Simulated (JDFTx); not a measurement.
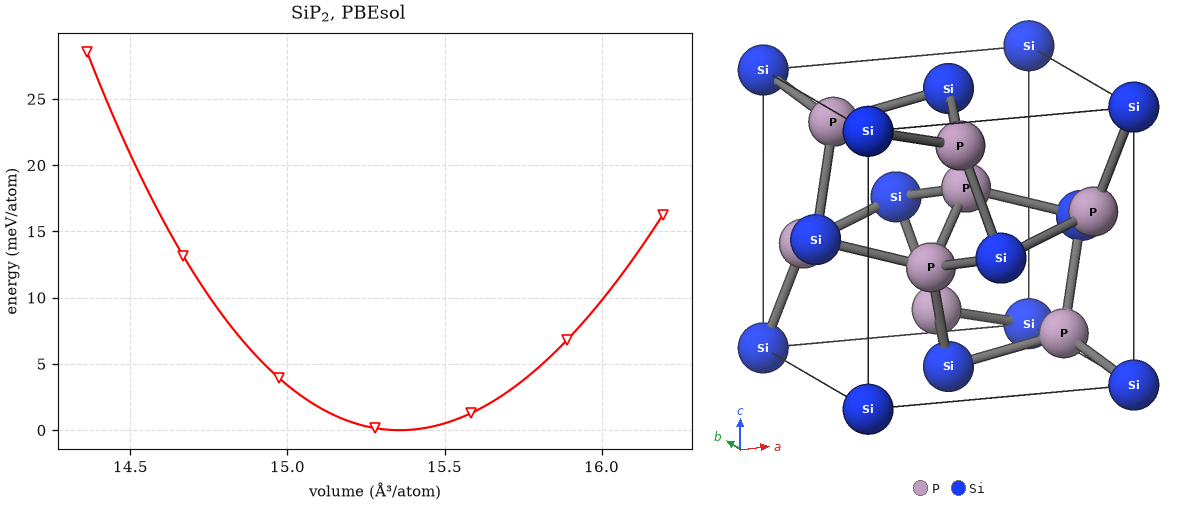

The figure shows the energy against volume for SiP₂, space group Pa-3 (No. 205). The conventional cell is drawn beside the plot.

Cell as given: a = 5.681 Å, b = 5.681 Å, c = 5.681 Å, α = 90.00°, β = 90.00°, γ = 90.00°; 12 atoms.

Computed with JDFTx 1.7.0 (patched build): plane-wave DFT, no spin polarisation; energies at scaled volumes of the given cell, shape and fractions fixed, counted from the fit's minimum, third-order Birch-Murnaghan fit. Level: PBEsol.

k mesh 5×5×5; occupations Fermi–Dirac; smearing width 0.05 eV; potentials PseudoDojo SR PBEsol 0.4.1 standard; wave cutoff 598.6 eV; density cutoff 4789 eV.

Give the fitted equation-of-state parameters.

A third-order Birch–Murnaghan fit gives V0 = 15.36 Å³/atom, B0 = 126 GPa and B′ = 4.5.

Note: shape and atomic fractions are frozen while scaling, which makes layered, chain and framework solids too stiff.

The computed values:

| volume (Å³/atom) | energy (meV/atom) |
| --- | --- |
| 14.36 | 28.53 |
| 14.67 | 13.18 |
| 14.97 | 3.93 |
| 15.28 | 0.16 |
| 15.58 | 1.28 |
| 15.89 | 6.81 |
| 16.20 | 16.27 |
